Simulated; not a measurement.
# SiF₂ (triplet): PBE, r2SCAN, PBE0, B3LYP, r2SCAN0 over vertical spin and charge gaps and displaced geometries, cc-pVDZ

How well do these functionals follow the top wave-function level for SiF₂ (triplet) over vertical spin and charge gaps and displaced geometries?

Computed with an electronic-structure code, Gaussian basis. Level: cc-pVDZ, all electrons in the functionals.

Plan: PBE, r2SCAN, PBE0, B3LYP, r2SCAN0, at charge 0, triplet; charge 0, singlet; charge 0, quintet; charge 1, doublet; charge 1, quartet; displaced geometry v1; displaced geometry v2 (not every functional at every point).

37 further runs of the same task are left out: 9 for a known fault of the program, 11 that didn't finish, 17 set aside as unsound or not needed. Runs told in other sessions of the task aren't counted.

## 1. The system

The geometry is a PBE0/def2-TZVP stationary point (not a proven minimum).

3 atoms, charge 0, spin multiplicity 3.

Atoms are counted from 1 here; the program's logs count them from 0.

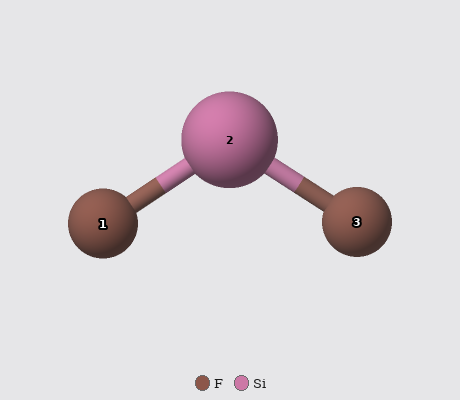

The geometry (fluorine brown, silicon pink); atoms are numbered from 1 in the order of the file.

Coordinates:

```csv
atom,x (Å),y (Å),z (Å)
F1,0.0000,-0.3713,1.3375
Si2,0.0000,0.5023,0.0000
F3,0.0000,-0.3713,-1.3375
```

No dispersion term is added. B3LYP takes the VWN-RPA correlation.

The geometry shown and the zero of energy belong to the point charge 0, triplet. The yardstick, UCCSDT(Q), and other wave-function levels (R restricted, U unrestricted, valence and pair active spaces) come from earlier runs.

## 2. PBE, charge 0, triplet

Input file in.yaml:

```yaml
crystal:
  periodic: [false, false, false]
  atoms:
    - {symbol: F, position_ang: [0.000000, -0.371280, 1.337507]}
    - {symbol: Si, position_ang: [0.000000, 0.502304, 0.000000]}
    - {symbol: F, position_ang: [0.000000, -0.371280, -1.337507]}
basis:
  gaussian: {orbitals: cc-pVDZ}
magnetization: {spin_polarized: true, initial_magnetization: 2}
hamiltonian: {xc: {name: PBE}}
output: {orbitals: {seedname: orbitals}}
```

Started as:

```sh
dft run in.yaml --threads 1 --pin off --events-out ev --progress --plain --max-ram 2393MiB
```

The program printed:

```text
Functional definition: PBE
  name "PBE"
  cite "Perdew, Burke & Ernzerhof, Phys. Rev. Lett. 77, 3865 (1996) doi:10.1103/PhysRevLett.77.3865"
  parent pbe
  parameter kappa = 0.804
  parameter beta = 0.06672455060314922
  exchange = pbe_x(kappa = kappa, mu = beta*pi^2/3)
  correlation = pbe_c(beta = beta)
510 factors; their error is unknown
mean field evaluation 1: about -13298.7012 eV, gradient 2.8e1 eV
mean field evaluation 2: about -13285.4593 eV, gradient 6.9e1 eV
mean field evaluation 4: about -13301.1267 eV, gradient 8.5e-1 eV
mean field evaluation 8: about -13301.1088 eV, gradient 3.8e-3 eV
mean field -13301.10880301 eV, -488.8067326952 hartree, gradient 8.6e-6 eV, S^2 2.001321; 0 other end points of the search recorded, 0 dependent functions left out
reference -13301.10882983 eV, -488.8067336808 hartree; 17, 15 occupied and 29, 31 virtual orbitals, 510 factors
Total energy: -13301.10882983 eV, -488.8067336808 hartree
```

Wall time 1.2 s (1 thread of Arm Neoverse V1, shared host).

From the report: ⟨S²⟩ of the determinant 2.001 (pure triplet: 2.00).

## 3. PBE, charge 0, singlet

in.yaml: that of step 2 with these lines changed.

```diff
@@ -8,3 +8,3 @@
   gaussian: {orbitals: cc-pVDZ}
-magnetization: {spin_polarized: true, initial_magnetization: 2}
+magnetization: {spin_polarized: true, initial_magnetization: 0}
 hamiltonian: {xc: {name: PBE}}
```

Launched as before.

The program printed (excerpt; [...] marks lines left out):

```text
Functional definition: PBE
  name "PBE"
  cite "Perdew, Burke & Ernzerhof, Phys. Rev. Lett. 77, 3865 (1996) doi:10.1103/PhysRevLett.77.3865"
  parent pbe
[...]
510 factors; their error is unknown
[...]
mean field -13304.04535811 eV, -488.9146491046 hartree, gradient 2.1e-5 eV, S^2 0.000000; 0 other end points of the search recorded, 0 dependent functions left out
reference -13304.04538133 eV, -488.9146499579 hartree; 16, 16 occupied and 30, 30 virtual orbitals, 510 factors
Total energy: -13304.04538133 eV, -488.9146499579 hartree
```

Run time: 1.1 s. Hardware: 1 thread of Arm Neoverse V1, shared host.

From the report: ⟨S²⟩ of the determinant 0.000 (pure singlet: 0.00).

From charge 0, triplet: -67.7 kcal/mol.

## 4. PBE, charge 0, quintet

in.yaml: that of step 3 with these lines changed.

```diff
@@ -8,3 +8,3 @@
   gaussian: {orbitals: cc-pVDZ}
-magnetization: {spin_polarized: true, initial_magnetization: 0}
+magnetization: {spin_polarized: true, initial_magnetization: 4}
 hamiltonian: {xc: {name: PBE}}
```

Same command.

The program printed (excerpt; [...] marks lines left out):

```text
Functional definition: PBE
  name "PBE"
  cite "Perdew, Burke & Ernzerhof, Phys. Rev. Lett. 77, 3865 (1996) doi:10.1103/PhysRevLett.77.3865"
  parent pbe
[...]
510 factors; their error is unknown
[...]
mean field -13291.09410205 eV, -488.4386992232 hartree, gradient 5.0e-6 eV, S^2 6.001800; 16 other end points of the search recorded, 0 dependent functions left out
reference -13291.09413126 eV, -488.4387002967 hartree; 18, 14 occupied and 28, 32 virtual orbitals, 510 factors
Total energy: -13291.09413126 eV, -488.4387002967 hartree
```

It took 9.5 s on 1 thread of Arm Neoverse V1, shared host.

From the report: ⟨S²⟩ of the determinant 6.002 (pure quintet: 6.00).

From charge 0, triplet: +230.9 kcal/mol.

## 5. PBE, charge 1, doublet

in.yaml: that of step 4 with these lines changed.

```diff
@@ -8,3 +8,4 @@
   gaussian: {orbitals: cc-pVDZ}
-magnetization: {spin_polarized: true, initial_magnetization: 4}
+total_charge: 1
+magnetization: {spin_polarized: true, initial_magnetization: 1}
 hamiltonian: {xc: {name: PBE}}
```

Launched as before.

The program printed (excerpt; [...] marks lines left out):

```text
Functional definition: PBE
  name "PBE"
  cite "Perdew, Burke & Ernzerhof, Phys. Rev. Lett. 77, 3865 (1996) doi:10.1103/PhysRevLett.77.3865"
  parent pbe
[...]
510 factors; their error is unknown
[...]
mean field -13293.66117516 eV, -488.5330374199 hartree, gradient 1.2e-5 eV, S^2 0.752127; 0 other end points of the search recorded, 0 dependent functions left out
reference -13293.66119957 eV, -488.5330383169 hartree; 16, 15 occupied and 30, 31 virtual orbitals, 510 factors
Total energy: -13293.66119957 eV, -488.5330383169 hartree
```

Wall time 1.1 s (1 thread of Arm Neoverse V1, shared host).

From the report: ⟨S²⟩ of the determinant 0.752 (pure doublet: 0.75).

From charge 0, triplet: +171.7 kcal/mol.

## 6. PBE, charge 1, quartet

in.yaml: that of step 5 with these lines changed.

```diff
@@ -9,3 +9,3 @@
 total_charge: 1
-magnetization: {spin_polarized: true, initial_magnetization: 1}
+magnetization: {spin_polarized: true, initial_magnetization: 3}
 hamiltonian: {xc: {name: PBE}}
```

The command is unchanged.

The program printed (excerpt; [...] marks lines left out):

```text
Functional definition: PBE
  name "PBE"
  cite "Perdew, Burke & Ernzerhof, Phys. Rev. Lett. 77, 3865 (1996) doi:10.1103/PhysRevLett.77.3865"
  parent pbe
[...]
510 factors; their error is unknown
[...]
mean field -13286.45169325 eV, -488.2680938466 hartree, gradient 6.5e-6 eV, S^2 3.752714; 12 other end points of the search recorded, 0 dependent functions left out
reference -13286.45172142 eV, -488.2680948817 hartree; 17, 14 occupied and 29, 32 virtual orbitals, 510 factors
Total energy: -13286.45172142 eV, -488.2680948817 hartree
```

Wall time 7 s (1 thread of Arm Neoverse V1, shared host).

From the report: ⟨S²⟩ of the determinant 3.753 (pure quartet: 3.75).

From charge 0, triplet: +338.0 kcal/mol.

## 7. PBE, displaced geometry v1

Input file in.yaml:

```yaml
crystal:
  periodic: [false, false, false]
  atoms:
    - {symbol: F, position_ang: [-0.013196, -0.376830, 1.357705]}
    - {symbol: Si, position_ang: [-0.014029, 0.480612, 0.009045]}
    - {symbol: F, position_ang: [0.033935, -0.333662, -1.371076]}
basis:
  gaussian: {orbitals: cc-pVDZ}
magnetization: {spin_polarized: true, initial_magnetization: 2}
hamiltonian: {xc: {name: PBE}}
output: {orbitals: {seedname: orbitals}}
```

The command is unchanged.

The program printed (excerpt; [...] marks lines left out):

```text
Functional definition: PBE
  name "PBE"
  cite "Perdew, Burke & Ernzerhof, Phys. Rev. Lett. 77, 3865 (1996) doi:10.1103/PhysRevLett.77.3865"
  parent pbe
[...]
510 factors; their error is unknown
[...]
mean field -13301.12584810 eV, -488.8073590906 hartree, gradient 7.9e-6 eV, S^2 2.001351; 0 other end points of the search recorded, 0 dependent functions left out
reference -13301.12587517 eV, -488.8073600856 hartree; 17, 15 occupied and 29, 31 virtual orbitals, 510 factors
Total energy: -13301.12587517 eV, -488.8073600856 hartree
```

Wall time 1.1 s (1 thread of Arm Neoverse V1, shared host).

From the report: ⟨S²⟩ of the determinant 2.001 (pure triplet: 2.00).

From charge 0, triplet: -0.4 kcal/mol.

## 8. PBE, displaced geometry v2

Input file in.yaml:

```yaml
crystal:
  periodic: [false, false, false]
  atoms:
    - {symbol: F, position_ang: [0.095445, -0.367925, 1.331598]}
    - {symbol: Si, position_ang: [-0.069429, 0.514033, 0.005685]}
    - {symbol: F, position_ang: [0.007192, -0.391975, -1.340002]}
basis:
  gaussian: {orbitals: cc-pVDZ}
magnetization: {spin_polarized: true, initial_magnetization: 2}
hamiltonian: {xc: {name: PBE}}
output: {orbitals: {seedname: orbitals}}
```

Same command.

The program printed (excerpt; [...] marks lines left out):

```text
Functional definition: PBE
  name "PBE"
  cite "Perdew, Burke & Ernzerhof, Phys. Rev. Lett. 77, 3865 (1996) doi:10.1103/PhysRevLett.77.3865"
  parent pbe
[...]
510 factors; their error is unknown
[...]
mean field -13301.16344072 eV, -488.8087405942 hartree, gradient 8.9e-6 eV, S^2 2.001346; 0 other end points of the search recorded, 0 dependent functions left out
reference -13301.16346732 eV, -488.8087415716 hartree; 17, 15 occupied and 29, 31 virtual orbitals, 510 factors
Total energy: -13301.16346732 eV, -488.8087415716 hartree
```

Run time: 1.1 s. Hardware: 1 thread of Arm Neoverse V1, shared host.

From the report: ⟨S²⟩ of the determinant 2.001 (pure triplet: 2.00).

From charge 0, triplet: -1.3 kcal/mol.

## 9. r2SCAN, charge 0, triplet

Input file in.yaml:

```yaml
crystal:
  periodic: [false, false, false]
  atoms:
    - {symbol: F, position_ang: [0.000000, -0.371280, 1.337507]}
    - {symbol: Si, position_ang: [0.000000, 0.502304, 0.000000]}
    - {symbol: F, position_ang: [0.000000, -0.371280, -1.337507]}
basis:
  gaussian: {orbitals: cc-pVDZ}
magnetization: {spin_polarized: true, initial_magnetization: 2}
hamiltonian: {xc: {name: r2SCAN}}
output: {forces: true}
```

Same command.

The program printed:

```text
Functional definition: r2SCAN
  name "r2SCAN"
  cite "Furness, Kaplan, Ning, Perdew & Sun, J. Phys. Chem. Lett. 11, 8208 (2020) doi:10.1021/acs.jpclett.0c02405"
  cite "Furness, Kaplan, Ning, Perdew & Sun, J. Phys. Chem. Lett. 11, 9248 (2020) doi:10.1021/acs.jpclett.0c03077"
  parent r2scan
  parameter k0 = 0.174
  parameter k1 = 0.065
  parameter a1 = 4.9479
  exchange = r2scan_x(k0 = k0, k1 = k1, a1 = a1)
  correlation = r2scan_c
510 factors; their error is unknown
mean field evaluation 1: about -13305.1831 eV, gradient 2.7e1 eV
mean field evaluation 2: about -13297.3900 eV, gradient 5.5e1 eV
mean field evaluation 4: about -13307.5094 eV, gradient 4.7e-1 eV
mean field evaluation 8: about -13307.4906 eV, gradient 4.4e-3 eV
mean field -13307.49062023 eV, -489.0412601525 hartree, gradient 1.7e-5 eV, S^2 2.002381; 0 other end points of the search recorded, 0 dependent functions left out
the calculation of the forces begins
reference -13307.49062956 eV, -489.0412604952 hartree; 17, 15 occupied and 29, 31 virtual orbitals, 510 factors
Total energy: -13307.49062956 eV, -489.0412604952 hartree
Atom 0 at     0.000000    -0.371280     1.337507 Å, force    -0.000000    -1.040064     1.724692 eV/Å
Atom 1 at     0.000000     0.502304     0.000000 Å, force     0.000000     2.080128    -0.000000 eV/Å
Atom 2 at     0.000000    -0.371280    -1.337507 Å, force    -0.000000    -1.040064    -1.724692 eV/Å
Dipole moment:     0.000000     0.301933     0.000000 e Å
```

Run time: 3.2 s. Hardware: 1 thread of Arm Neoverse V1, shared host.

From the report: ⟨S²⟩ of the determinant 2.002 (pure triplet: 2.00).

## 10. r2SCAN, charge 0, singlet

in.yaml: that of step 9 with these lines changed.

```diff
@@ -8,4 +8,3 @@
   gaussian: {orbitals: cc-pVDZ}
-magnetization: {spin_polarized: true, initial_magnetization: 2}
+magnetization: {spin_polarized: true, initial_magnetization: 0}
 hamiltonian: {xc: {name: r2SCAN}}
-output: {forces: true}
```

Same command.

The program printed (excerpt; [...] marks lines left out):

```text
Functional definition: r2SCAN
  name "r2SCAN"
  cite "Furness, Kaplan, Ning, Perdew & Sun, J. Phys. Chem. Lett. 11, 8208 (2020) doi:10.1021/acs.jpclett.0c02405"
  cite "Furness, Kaplan, Ning, Perdew & Sun, J. Phys. Chem. Lett. 11, 9248 (2020) doi:10.1021/acs.jpclett.0c03077"
  parent r2scan
[...]
510 factors; their error is unknown
[...]
mean field -13310.15506159 eV, -489.1391765663 hartree, gradient 8.0e-6 eV, S^2 0.000000; 1 other end points of the search recorded, 0 dependent functions left out
reference -13310.15506898 eV, -489.1391768380 hartree; 16, 16 occupied and 30, 30 virtual orbitals, 510 factors
Total energy: -13310.15506898 eV, -489.1391768380 hartree
```

Wall time 3 s (1 thread of Arm Neoverse V1, shared host).

From the report: ⟨S²⟩ of the determinant 0.000 (pure singlet: 0.00).

From charge 0, triplet: -61.4 kcal/mol.

## 11. r2SCAN, charge 0, quintet

in.yaml: that of step 10 with these lines changed.

```diff
@@ -8,3 +8,3 @@
   gaussian: {orbitals: cc-pVDZ}
-magnetization: {spin_polarized: true, initial_magnetization: 0}
+magnetization: {spin_polarized: true, initial_magnetization: 4}
 hamiltonian: {xc: {name: r2SCAN}}
```

The command is unchanged.

The program printed (excerpt; [...] marks lines left out):

```text
Functional definition: r2SCAN
  name "r2SCAN"
  cite "Furness, Kaplan, Ning, Perdew & Sun, J. Phys. Chem. Lett. 11, 8208 (2020) doi:10.1021/acs.jpclett.0c02405"
  cite "Furness, Kaplan, Ning, Perdew & Sun, J. Phys. Chem. Lett. 11, 9248 (2020) doi:10.1021/acs.jpclett.0c03077"
  parent r2scan
[...]
510 factors; their error is unknown
[...]
mean field -13297.23879059 eV, -488.6645123621 hartree, gradient 1.7e-6 eV, S^2 6.004716; 16 other end points of the search recorded, 0 dependent functions left out
reference -13297.23880032 eV, -488.6645127198 hartree; 18, 14 occupied and 28, 32 virtual orbitals, 510 factors
Total energy: -13297.23880032 eV, -488.6645127198 hartree
```

It took 24 s on 1 thread of Arm Neoverse V1, shared host.

From the report: ⟨S²⟩ of the determinant 6.005 (pure quintet: 6.00).

From charge 0, triplet: +236.4 kcal/mol.

## 12. r2SCAN, charge 1, doublet

in.yaml: that of step 11 with these lines changed.

```diff
@@ -8,3 +8,4 @@
   gaussian: {orbitals: cc-pVDZ}
-magnetization: {spin_polarized: true, initial_magnetization: 4}
+total_charge: 1
+magnetization: {spin_polarized: true, initial_magnetization: 1}
 hamiltonian: {xc: {name: r2SCAN}}
```

Same command.

The program printed (excerpt; [...] marks lines left out):

```text
Functional definition: r2SCAN
  name "r2SCAN"
  cite "Furness, Kaplan, Ning, Perdew & Sun, J. Phys. Chem. Lett. 11, 8208 (2020) doi:10.1021/acs.jpclett.0c02405"
  cite "Furness, Kaplan, Ning, Perdew & Sun, J. Phys. Chem. Lett. 11, 9248 (2020) doi:10.1021/acs.jpclett.0c03077"
  parent r2scan
[...]
510 factors; their error is unknown
[...]
mean field -13299.77619503 eV, -488.7577602552 hartree, gradient 3.3e-5 eV, S^2 0.753809; 0 other end points of the search recorded, 0 dependent functions left out
reference -13299.77620324 eV, -488.7577605568 hartree; 16, 15 occupied and 30, 31 virtual orbitals, 510 factors
Total energy: -13299.77620324 eV, -488.7577605568 hartree
```

It took 3 s on 1 thread of Arm Neoverse V1, shared host.

From the report: ⟨S²⟩ of the determinant 0.754 (pure doublet: 0.75).

From charge 0, triplet: +177.9 kcal/mol.

## 13. r2SCAN, charge 1, quartet

in.yaml: that of step 12 with these lines changed.

```diff
@@ -9,3 +9,4 @@
 total_charge: 1
-magnetization: {spin_polarized: true, initial_magnetization: 1}
+magnetization: {spin_polarized: true, initial_magnetization: 3}
 hamiltonian: {xc: {name: r2SCAN}}
+output: {forces: true}
```

Same command.

The program printed:

```text
Functional definition: r2SCAN
  name "r2SCAN"
  cite "Furness, Kaplan, Ning, Perdew & Sun, J. Phys. Chem. Lett. 11, 8208 (2020) doi:10.1021/acs.jpclett.0c02405"
  cite "Furness, Kaplan, Ning, Perdew & Sun, J. Phys. Chem. Lett. 11, 9248 (2020) doi:10.1021/acs.jpclett.0c03077"
  parent r2scan
  parameter k0 = 0.174
  parameter k1 = 0.065
  parameter a1 = 4.9479
  exchange = r2scan_x(k0 = k0, k1 = k1, a1 = a1)
  correlation = r2scan_c
510 factors; their error is unknown
mean field evaluation 1: about -13286.6690 eV, gradient 4.3e1 eV
mean field evaluation 2: about -13274.1668 eV, gradient 7.4e1 eV
mean field evaluation 4: about -13292.5747 eV, gradient 7.8e-1 eV
mean field evaluation 8: about -13292.5764 eV, gradient 7.1e-2 eV
mean field evaluation 16: about -13292.5548 eV, gradient 1.1e-4 eV
mean field evaluation 32: about -13292.5037 eV, gradient 4.5e-4 eV
mean field evaluation 64: about -13291.7633 eV, gradient 5.8e-1 eV
mean field -13292.55480484 eV, -488.4923790606 hartree, gradient 1.1e-6 eV, S^2 3.756922; 12 other end points of the search recorded, 0 dependent functions left out
the calculation of the forces begins
reference -13292.55481442 eV, -488.4923794127 hartree; 17, 14 occupied and 29, 32 virtual orbitals, 510 factors
Total energy: -13292.55481442 eV, -488.4923794127 hartree
Atom 0 at     0.000000    -0.371280     1.337507 Å, force     0.000000    -3.392815     3.734938 eV/Å
Atom 1 at     0.000000     0.502304     0.000000 Å, force    -0.000000     6.785630    -0.000000 eV/Å
Atom 2 at     0.000000    -0.371280    -1.337507 Å, force     0.000000    -3.392815    -3.734938 eV/Å
Dipole moment:     0.000000     0.296397     0.000000 e Å
```

Run time: 22 s. Hardware: 1 thread of Arm Neoverse V1, shared host.

From the report: ⟨S²⟩ of the determinant 3.757 (pure quartet: 3.75).

From charge 0, triplet: +344.4 kcal/mol.

## 14. r2SCAN, displaced geometry v1

Input file in.yaml:

```yaml
crystal:
  periodic: [false, false, false]
  atoms:
    - {symbol: F, position_ang: [-0.013196, -0.376830, 1.357705]}
    - {symbol: Si, position_ang: [-0.014029, 0.480612, 0.009045]}
    - {symbol: F, position_ang: [0.033935, -0.333662, -1.371076]}
basis:
  gaussian: {orbitals: cc-pVDZ}
magnetization: {spin_polarized: true, initial_magnetization: 2}
hamiltonian: {xc: {name: r2SCAN}}
output: {forces: true}
```

Same command.

The program printed:

```text
Functional definition: r2SCAN
  name "r2SCAN"
  cite "Furness, Kaplan, Ning, Perdew & Sun, J. Phys. Chem. Lett. 11, 8208 (2020) doi:10.1021/acs.jpclett.0c02405"
  cite "Furness, Kaplan, Ning, Perdew & Sun, J. Phys. Chem. Lett. 11, 9248 (2020) doi:10.1021/acs.jpclett.0c03077"
  parent r2scan
  parameter k0 = 0.174
  parameter k1 = 0.065
  parameter a1 = 4.9479
  exchange = r2scan_x(k0 = k0, k1 = k1, a1 = a1)
  correlation = r2scan_c
510 factors; their error is unknown
mean field evaluation 1: about -13305.2250 eV, gradient 2.7e1 eV
mean field evaluation 2: about -13297.5953 eV, gradient 5.5e1 eV
mean field evaluation 4: about -13307.5209 eV, gradient 5.3e-1 eV
mean field evaluation 8: about -13307.5239 eV, gradient 2.5e-2 eV
mean field evaluation 16: about -13307.5029 eV, gradient 2.0e-5 eV
mean field -13307.50290952 eV, -489.0417117755 hartree, gradient 2.0e-5 eV, S^2 2.002432; 0 other end points of the search recorded, 0 dependent functions left out
the calculation of the forces begins
reference -13307.50291882 eV, -489.0417121171 hartree; 17, 15 occupied and 29, 31 virtual orbitals, 510 factors
Total energy: -13307.50291882 eV, -489.0417121171 hartree
Atom 0 at    -0.013196    -0.376830     1.357705 Å, force     0.003116    -1.112874     1.635623 eV/Å
Atom 1 at    -0.014029     0.480612     0.009045 Å, force    -0.057371     2.070331    -0.133709 eV/Å
Atom 2 at     0.033935    -0.333662    -1.371076 Å, force     0.054255    -0.957457    -1.501913 eV/Å
Dipole moment:    -0.008056     0.274284     0.007982 e Å
```

It took 3.3 s on 1 thread of Arm Neoverse V1, shared host.

From the report: ⟨S²⟩ of the determinant 2.002 (pure triplet: 2.00).

From charge 0, triplet: -0.3 kcal/mol.

## 15. r2SCAN, displaced geometry v2

Input file in.yaml:

```yaml
crystal:
  periodic: [false, false, false]
  atoms:
    - {symbol: F, position_ang: [0.095445, -0.367925, 1.331598]}
    - {symbol: Si, position_ang: [-0.069429, 0.514033, 0.005685]}
    - {symbol: F, position_ang: [0.007192, -0.391975, -1.340002]}
basis:
  gaussian: {orbitals: cc-pVDZ}
magnetization: {spin_polarized: true, initial_magnetization: 2}
hamiltonian: {xc: {name: r2SCAN}}
```

The command is unchanged.

The program printed (excerpt; [...] marks lines left out):

```text
Functional definition: r2SCAN
  name "r2SCAN"
  cite "Furness, Kaplan, Ning, Perdew & Sun, J. Phys. Chem. Lett. 11, 8208 (2020) doi:10.1021/acs.jpclett.0c02405"
  cite "Furness, Kaplan, Ning, Perdew & Sun, J. Phys. Chem. Lett. 11, 9248 (2020) doi:10.1021/acs.jpclett.0c03077"
  parent r2scan
[...]
510 factors; their error is unknown
[...]
mean field -13307.53191789 eV, -489.0427778132 hartree, gradient 1.9e-5 eV, S^2 2.002446; 0 other end points of the search recorded, 0 dependent functions left out
reference -13307.53192720 eV, -489.0427781554 hartree; 17, 15 occupied and 29, 31 virtual orbitals, 510 factors
Total energy: -13307.53192720 eV, -489.0427781554 hartree
```

Run time: 2.8 s. Hardware: 1 thread of Arm Neoverse V1, shared host.

From the report: ⟨S²⟩ of the determinant 2.002 (pure triplet: 2.00).

From charge 0, triplet: -1.0 kcal/mol.

(Continued in part 2 of 3.)
